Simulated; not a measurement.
**AlSiH₅ (singlet): inputs that go wrong at distance Al1–H4 along a hydrogen transfer = 2.226 Å**

2 inputs are run for AlSiH₅ (singlet) as typed; the log has to tell whether the result can be used and what must change.

Computed with an electronic-structure code, Gaussian basis. Level: the settings change from run to run.

### 1 What is computed

The geometry derives from fragments relaxed apart (PBE0/def2-TZVP) and kept rigid, so it is no stationary point. A hydrogen atom is moved between rigid fragments.

7 atoms, charge 0, spin multiplicity 1.

Atoms are counted from 1 here; the program's logs count them from 0.

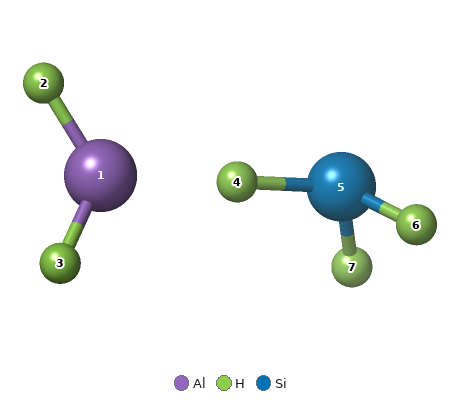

The structure; aluminium purple, hydrogen green, silicon blue; atoms are numbered from 1 in the order of the file.

### 2 Input 1

File in.yaml:

```yaml
crystal:
  periodic: [false, false, false]
  atoms:
    - {symbol: Al, position_ang: [-1.995399, 0.029322, 0.000000]}
    - {symbol: H, position_ang: [-2.788322, 1.402706, 0.000000]}
    - {symbol: H, position_ang: [-2.788323, -1.344062, 0.000000]}
    - {symbol: H, position_ang: [0.230601, 0.029322, 0.000000]}
    - {symbol: Si, position_ang: [1.926601, 0.029322, 0.000000]}
    - {symbol: H, position_ang: [2.538781, -0.844962, 1.090012]}
    - {symbol: H, position_ang: [2.538781, -0.844962, -1.090012]}
basis:
  gaussian: {orbitals: STO-3G}
correlation: {method: fic_mrcisd_q, electrons: outside_noble_gas, active_space: {window: {electrons: 2, orbitals: 2}, states: [{multiplicity: 2, weights: [-1, 1]}]}}
```

The run is started by

```
> dft run in.yaml --threads 1 --pin off --events-out ev --progress --plain --max-ram 2393MiB
```

What it wrote:

```text
Error: set 0 asks for 2 states and needs as many positive weights; it has [-1.0, 1.0]
```

It took 0.03 s on 1 thread of AMD EPYC 9B14, shared host.

Diagnosis: The run was refused. The states' weights or spin are impossible. To mend it, give positive weights and a multiplicity that fits.

### 3 Input 2

File in.yaml:

```yaml
crystal:
  periodic: [false, false, false]
  atoms:
    - {symbol: Al, position_ang: [-1.055965, 0.015517, 0.000000]}
    - {symbol: H, position_ang: [-1.475580, 0.742312, 0.000000]}
    - {symbol: H, position_ang: [-1.475581, -0.711278, 0.000000]}
    - {symbol: H, position_ang: [0.122034, 0.015517, 0.000000]}
    - {symbol: Si, position_ang: [1.019557, 0.015517, 0.000000]}
    - {symbol: H, position_ang: [1.343523, -0.447154, 0.576834]}
    - {symbol: H, position_ang: [1.343523, -0.447154, -0.576834]}
basis:
  gaussian: {orbitals: cc-pVDZ}
magnetization: {spin_polarized: true, initial_magnetization: 0}
correlation: {method: bccd, electrons: valence}
accuracy: high
scf: {omitted_lower_state_checks: [cluster_reference]}
```

Launched as before.

What it wrote, cut to the lines that bear on the results:

```text
Functional definition: HF
  name "HF"
  cite "Fock, Z. Phys. 61, 126 (1930) doi:10.1007/BF01340294"
  parent pbe
[...]
1353 factors; integrals over basis functions are off by at most 3.9e-9 eV
[...]
mean field -14453.84308215 eV, -531.1689361023 hartree, gradient 1.0e-8 eV, S^2 0.000000; 5 other end points of the search recorded, 0 dependent functions left out
10 core orbitals not correlated: weight in the atoms' cores, before any rotation towards them, 0.999 or more for the frozen orbitals, at most 0.001 for the correlated occupied ones
reference -14453.84308215 eV, -531.1689361023 hartree; 6, 6 occupied and 45, 45 virtual orbitals, 1353 factors
second order -5.57211875 eV of doubles, -0.00000000 eV of singles
cycle   1  -6.53369477 eV  change   -9.6e-1 eV  update   6.9e-2
[...]
cycle  21  -6.83905327 eV  change  -3.1e-10 eV  update   1.0e-9
Total energy: -14460.68213542 eV, -531.4202666741 hartree
Checks for a lower state left out: cluster_reference
```

Wall time 4.9 s (1 thread of AMD EPYC 9B14, shared host); peak memory 0.38 GiB.

**Diagnosis.** The run converged, which proves nothing about the input. The coordinates are scaled by the bohr-ångström factor. The shortest distance is 0.81 Å, against 1.53 Å in the geometry of step 1. Its energy belongs to another geometry. Cure: restore the coordinates in ångström.

### 4 How the runs ended

| input | level | ended | cause | time |
| --- | --- | --- | --- | --- |
| 1 | MRCISD+Q(2,2)/STO-3G | refused | the states' weights or spin are impossible | 0.03 s |
| 2 | BCCD on UHF/cc-pVDZ | converged | the coordinates are scaled by the bohr-ångström factor | 4.9 s |

1 refused, 1 converged. The input that converges on a wrong geometry or spin is the dangerous one: no error points at it, so geometry and ⟨S²⟩ have to be checked.
